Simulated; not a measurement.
# Sn on the Ge site in Ge₃N₄: how the atoms around it move

Sn on the Ge site in Ge₃N₄, a crystal with space group P6₃/m: neutral, in a supercell of 56 atoms. The atoms were relaxed with PBEsol.

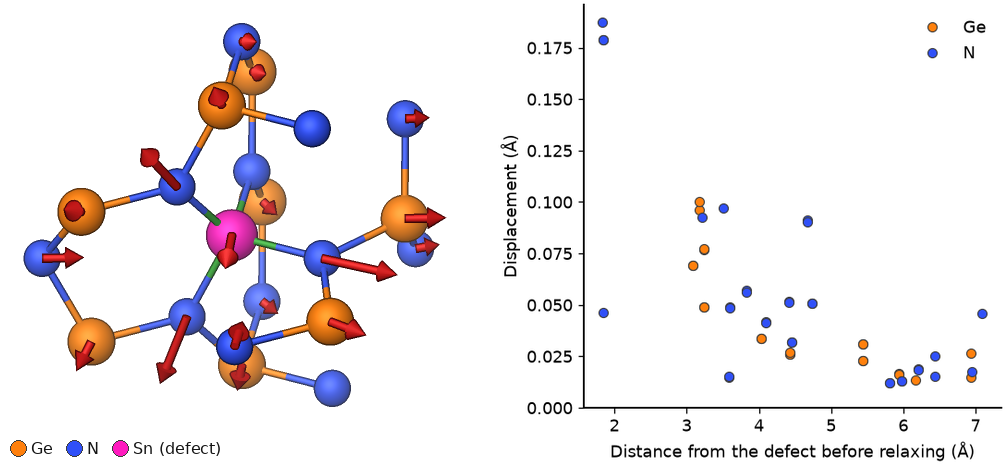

Left: the surroundings of the defect before relaxing, with arrows 8 times as long as the displacements. Right: how far each other atom moves.

The nearest neighbours of the Sn atom are four N. Their distance from it grows from 1.84 to 1.99 Å on average. Sn itself leaves the site's centre by 0.12 Å. The largest displacement of another atom is 0.19 Å; beyond 4.0 Å, half the shortest distance between a defect and its periodic image, no atom moves by more than 0.10 Å.

Run time: 67 s on 4 threads of Arm Neoverse V1, shared host (relaxation of atoms, PBEsol, SnGe23N32, 56 atoms, k-mesh 1×1×1, cutoff 420 eV).
